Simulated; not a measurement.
# Magnetic state of GdSi2Rh3 from several starts, part 2 of 2

Aim: find out whether GdSi2Rh3 carries moments, and which collinear order costs least.

Plane-wave spin-polarised DFT; first run at PBEsol with U = 6 eV on Gd f; each input names its own settings.

So far, largest site moment (μB): step 2 (run 1 (ferro +)) 7.08; step 3 (run 2 (antiferro q=(0,1/2,1/2) +−)) 7.07.

## Step 4: Start 3: antiferro q=(0,1/2,0) +−

Level of this step: PBEsol with U = 6 eV on Gd f; plane-wave spin-polarised DFT, collinear, default PAW files, self-consistent single point.

The density is converged from the given moments; the state reached depends on that start.

The cell is doubled to 12 atoms to hold this order.

This run holds the same structure in another cell (c 6.611 → 3.649 Å, α 33.5 → 90.0°, β 114.6 → 90.0°).

The input, input.yaml:

```yaml
crystal:
  lattice:
    - [5.5129947586, 0.0, 0.0]
    - [-5.5129947586, 9.5487870238, 0.0]
    - [0.0, 0.0, 3.6489340221]
  atoms:
    - { symbol: Gd, position: [0.0, 0.0, 0.0], spin: 7.0 }
    - { symbol: Gd, position: [0.0, 0.5, 0.0], spin: -7.0 }
    - { symbol: Si, position: [0.66666667, 0.166666665, 0.0] }
    - { symbol: Si, position: [0.66666667, 0.666666665, 0.0] }
    - { symbol: Si, position: [0.33333333, 0.333333335, 0.0] }
    - { symbol: Si, position: [0.33333333, 0.833333335, 0.0] }
    - { symbol: Rh, position: [0.5, 0.0, 0.5] }
    - { symbol: Rh, position: [0.5, 0.5, 0.5] }
    - { symbol: Rh, position: [0.0, 0.25, 0.5] }
    - { symbol: Rh, position: [0.0, 0.75, 0.5] }
    - { symbol: Rh, position: [0.5, 0.25, 0.5] }
    - { symbol: Rh, position: [0.5, 0.75, 0.5] }
magnetization:
  spin_polarized: true
kpoints:
  mp_grid: { grid: [8, 4, 10] }
hamiltonian:
  xc: pbesol
  hubbard: { sites: [{ species: Gd, l: f, u_eff: 6.0 }] }
scf:
  occupations: { method: fermi_dirac, width: 0.05 }
  lower_state_search: "off"
checkpoint:
  write: ground.run
  compress: false
  write_wavefunctions: false
  write_every: 100000
```

On the command line:

```sh
dft run input.yaml --threads 4 --pin off --max-ram 8192MiB --backend cpu --events-out ev --progress --plain --runs-dir out
```

Numbers of over 12 decimals in the logs are rounded to 6 here.

What it wrote:

```text
[...]
Crystal: 12 atoms, lattice volume = 192.089 Å³
Basis set: ecut = 420 eV, 3713 PW (Γ)
Bands: 101, of which v1, the nominal top of the filled ones, is band 77 counted from 1 (76 counted from 0)
Symmetry: 8 space group operations
[...]
k-points: 78 of 320
[...]
Starting moments: Σ|m| = 14 μB on 2 of 12 sites
[...]
Free energy (F): -58986.759449 eV
[...]
Internal energy: -58986.735690 eV  (E = F + TS)
E sigma→0 (E₀):  -58986.747570 eV
Entropy (-TS):   -0.023759 eV (-1.980 meV/atom)
Fermi energy:    17.011786 eV
[...]
Occupation matrices written to <dir>
[key lines of the parts left out:]
SCF converged after 13 iterations
Magnetization: 0.0000 μB (77.0000 up, 77.0000 down)
```

Run time: 57 s. Hardware: 4 threads of Arm Neoverse V2, shared host; peak memory 2.7 GiB; 3.8 min of CPU time.

Site moment by atom:

```
atom  site moment (μB)
 Gd1              7.07
 Gd2             -7.07
 Si3              0.00
 Si4              0.00
 Si5              0.00
 Si6              0.00
 Rh7             -0.02
 Rh8              0.02
 Rh9              0.00
Rh10              0.00
Rh11              0.00
Rh12              0.00
```

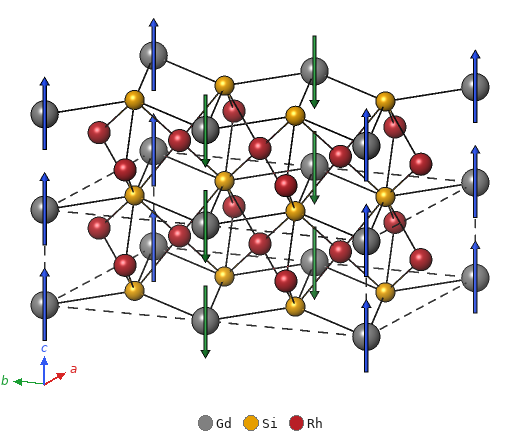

Site moment as arrows, the longest 7.07 μB. Up and down stand for the sign. Arrows give size and sign along the axis of quantisation, drawn up and down the page. The two directions have two colours. 1×1×2 cells are drawn. Some periodic images of atoms are drawn too.

The run ends antiferromagnetic, with moments up to 7.07 μB, 0.379 meV an atom above the first run in free energy.

## Step 5: Order 4, typed as antiferro q=(0,0,1/2) +−

The density is converged from the given moments; the state reached depends on that start.

This order needs a doubled cell of 12 atoms.

This run holds the same structure in another cell (b 11.026 → 5.513 Å, c 3.649 → 7.298 Å).

input.yaml, the sections that differ from step 4:

```yaml
crystal:
  lattice:
    - [5.5129947586, 0.0, 0.0]
    - [-2.7564973793, 4.7743935119, 0.0]
    - [0.0, 0.0, 7.2978680442]
  atoms:
    - { symbol: Gd, position: [0.0, 0.0, 0.0], spin: 7.0 }
    - { symbol: Gd, position: [0.0, 0.0, 0.5], spin: -7.0 }
    - { symbol: Si, position: [0.66666667, 0.33333333, 0.0] }
    - { symbol: Si, position: [0.66666667, 0.33333333, 0.5] }
    - { symbol: Si, position: [0.33333333, 0.66666667, 0.0] }
    - { symbol: Si, position: [0.33333333, 0.66666667, 0.5] }
    - { symbol: Rh, position: [0.5, 0.0, 0.25] }
    - { symbol: Rh, position: [0.5, 0.0, 0.75] }
    - { symbol: Rh, position: [0.0, 0.5, 0.25] }
    - { symbol: Rh, position: [0.0, 0.5, 0.75] }
    - { symbol: Rh, position: [0.5, 0.5, 0.25] }
    - { symbol: Rh, position: [0.5, 0.5, 0.75] }
kpoints:
  mp_grid: { grid: [8, 8, 5] }
# magnetization, hamiltonian, scf, checkpoint: as in step 4
```

What it wrote:

```text
[...]
Crystal: 12 atoms, lattice volume = 192.089 Å³
Basis set: ecut = 420 eV, 3715 PW (Γ)
Bands: 101, of which v1, the nominal top of the filled ones, is band 77 counted from 1 (76 counted from 0)
Symmetry: 24 space group operations
[...]
k-points: 30 of 320
[...]
Starting moments: Σ|m| = 14 μB on 2 of 12 sites
[...]
Free energy (F): -58986.756524 eV
[...]
Internal energy: -58986.732850 eV  (E = F + TS)
E sigma→0 (E₀):  -58986.744687 eV
Entropy (-TS):   -0.023674 eV (-1.973 meV/atom)
Fermi energy:    17.012915 eV
[...]
Occupation matrices written to <dir>
[key lines of the parts left out:]
SCF converged after 13 iterations
Magnetization: 0.0000 μB (77.0000 up, 77.0000 down)
```

The job ended after 11 s (4 threads; peak memory 1.4 GiB; 43 s of CPU time).

The run ends antiferromagnetic, with moments up to 7.07 μB, 0.623 meV an atom above the first run in free energy.

## Step 6: The states side by side

Lowest of the starts tried; no proof of the ground state. Ranking, by row:

```
               typed order        final state  order kept  energy over the lowest (meV an atom)  energy (meV a magnetic atom)  largest moment (μB)  net moment (μB a cell)  atoms
antiferro q=(0,1/2,1/2) +-  antiferromagnetic         yes                                     0                             0                7.072                       0     12
                   ferro +      ferromagnetic         yes                                 0.388                          2.33                7.077                   7.065      6
  antiferro q=(0,1/2,0) +-  antiferromagnetic         yes                                 0.768                         4.606                7.069                       0     12
  antiferro q=(0,0,1/2) +-  antiferromagnetic         yes                                 1.012                         6.069                7.066                       0     12
```

## Step 7: Outcome

- lowest state found: antiferromagnetic (typed antiferro q=(0,1/2,1/2) +−)
- largest site moment in that state: 7.07 μB
- net moment a cell in that state: 0 μB
- next state: ferromagnetic, 2.33 meV a magnetic atom higher

What this shows: Of the runs that finished, the antiferromagnetic state from the start «antiferro q=(0,1/2,1/2) +−» lies lowest, with moments up to 7.07 μB, 2.3 meV a magnetic atom below the next, a ferromagnetic state. The moments on Gd change by no more than 1 % between the orders, so they keep their size. These are free energies at a smearing of 0.05 eV; extrapolated to zero width the step to the next state is 3.27 meV a magnetic atom.

**Limits.** The k meshes of the cells are not all equivalent, which blurs small differences. Only free energies at a smearing of 0.05 eV are compared; with states at the Fermi level the differences shift at zero width. Only 4 distinct end states were reached, which is no proof of the ground state: further patterns and wavevectors are not in the ranking. The cell is a computed entry of a database, at its computed volume; whether it is the phase that this substance takes at low temperature was not checked, so the results belong to this structure alone. The program's own search for lower states was off in the run that this rests on. The 4f shell is half filled, so it carries no orbital moment to first order.

[Logs and program files are shortened in this print: banners, set-up blocks, solver, clock and traceback lines can be left out without a mark of their own.]

[Logs are printed without paths, hosts, clocks, repeated set-up lines and the standing remarks that a program may print on its own settings, such as how far it seeks lower states.]

[Hosts, paths, dates, database ids (printed as entryN), source tags and the programs' standing remarks are cut or masked in the printed files.]

[Where a cell is said to come from a database of computed structures, the database is the Materials Project.]
